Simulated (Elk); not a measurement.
# KCl: which peaks come from the k-mesh?

Sylvite (KCl), space group Fm3̄m (No. 225), a = 6.293 Å. Two runs with PBEsol in Elk differ in the mesh of k-points alone. The plot shows ε₂, with Lorentzian lines of 0.20 eV full width.

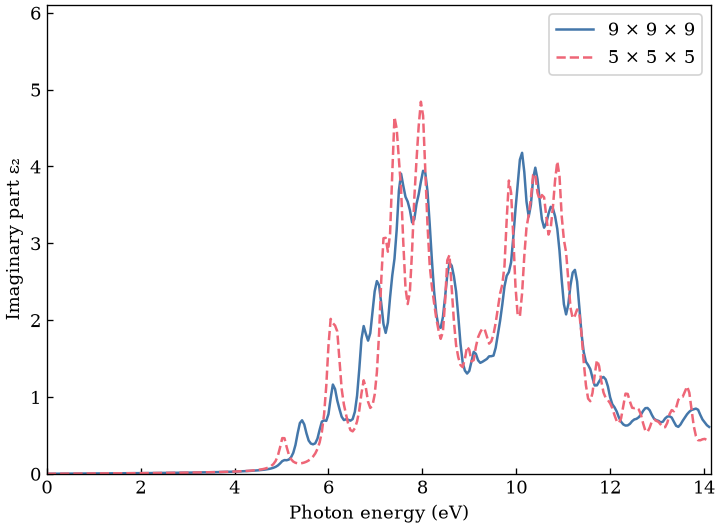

The two curves differ by up to 42 % of the tallest peak. The coarse mesh has peaks at 6.1 and 7.4 eV where the fine one gives less than two thirds of the height. With few points each transition shows as a line of its own, so such peaks belong largely to the sampling, not to the crystal. The finer curve still shows ripples too, so it isn't settled either. The dielectric constant ε∞ is less sensitive: 2.51 on both meshes.

Values given without a source come from calculations.

Wall times in the study that this comes from, which may hold more runs than are used here (Elk, PBEsol, LAPW, KCl, 2 atoms), all on 4 threads of Arm Neoverse V1, shared host:

| run | k-mesh | wall time |
| --- | --- | --- |
| SCF | 9×9×9 | 8 s |
| independent-particle spectrum | 9×9×9 | 0.68 s |
| SCF | 5×5×5 | 3.6 s |
| independent-particle spectrum | 5×5×5 | 0.26 s |

Each time is that of one step. Some steps read the files of earlier runs, which need not all be listed here.
